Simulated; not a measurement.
Cell and atoms:

```
CELL_PARAMETERS angstrom
3.88582 0.00000 0.00000
0.00000 3.88582 0.00000
0.00000 0.00000 3.88582
ATOMIC_POSITIONS crystal
Zn 0.00000 0.00000 0.00000
Pd 0.00000 0.50000 0.50000
Pd 0.50000 0.00000 0.50000
Pd 0.50000 0.50000 0.00000
```

Characterise the structure given above.

Answer. The formula is ZnPd₃. Symmetry: Pm-3m (No. 221), primitive cubic lattice. This arrangement goes by the name Cu₃Au (L1₂) type. It has 4 atoms to the cell (1 Zn, 3 Pd). About every Zn there are twelve Pd in a cuboctahedral arrangement at 2.75 Å. Each Pd has eight Pd and four Zn in a cuboctahedral arrangement (2.75 Å to Pd, 2.75 Å to Zn). The bonds build a three-dimensional framework.

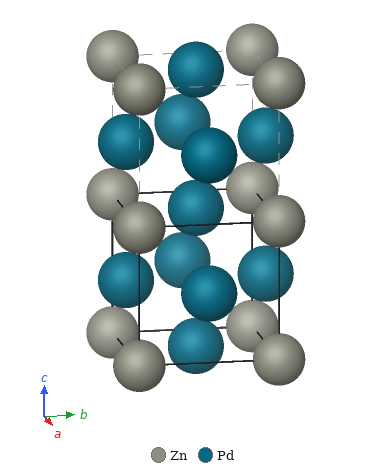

Spheres-only drawing of the structure, looking slightly off an axis. One conventional unit cell is drawn solid; the view covers 1×1×2 cells.

Origin of the cell: a structure listed in the Materials Project, with elements exchanged, so it need not be a known form of the compound. The cell was then strained or its atoms displaced on purpose. An electronic-structure calculation with the program was run on it.

At this level of theory the cell isn't at rest (stretched, at -5 GPa), so its distances can differ from those at equilibrium, the more so the softer the solid.

Timing: the PBEsol single point behind this (4 atoms in its input) took 4.8 s on one thread (processor not recorded). The command was `dft run input.yaml --threads 1 --pin off --max-ram 1331MiB --backend cpu --events-out ev --progress --plain --runs-dir out`. The program was a development build.
